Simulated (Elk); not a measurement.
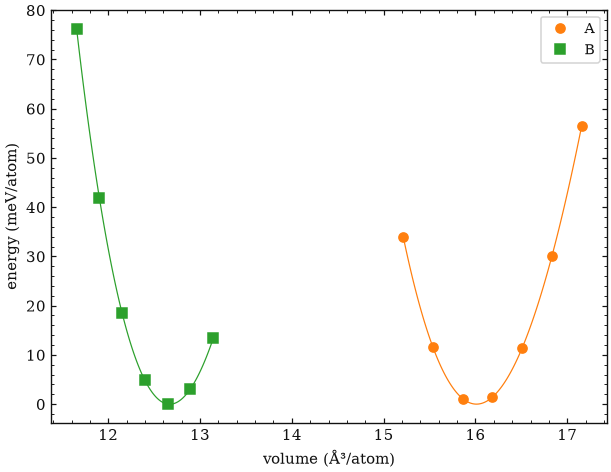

The figure compares two calculations of the energy against volume, each curve from its own zero. The first is for TaRu, space group Pm-3m (No. 221).

The cell holds 2 atoms.

Calculation (Elk 11.2.3 (patched build)): all-electron LAPW DFT, no spin polarisation; energies at scaled volumes of the given cell, shape and fractions fixed, counted from the fit's minimum, third-order Birch-Murnaghan fit. Level: PBE.

k mesh 8×8×8; occupations Fermi–Dirac; smearing width 0.05 eV; potentials APW+lo converged; program settings rgkmax 10.

In the second, Ta is replaced by Si on all its sites, which gives SiRu in the same structure. The second calculation uses k mesh 9×9×9.

Q: Which of A and B is the second calculation, and what did the change do?

A: B. The equilibrium volume falls from 16.01 to 12.67 Å³/atom (−21 %) and the bulk modulus rises from 250 to 259 GPa (+3.6 %).

V0 and the bulk modulus come from third-order Birch–Murnaghan fits.

Timing: of two timed runs behind this (PBE single point; inputs of 2 atoms), the shorter needed 1.9 min of wall time and the longer 3 min, on 4 threads of Arm Neoverse V2. Launch command: `OMP_NUM_THREADS=4 elk`. The hosts were shared, so the times are rough.
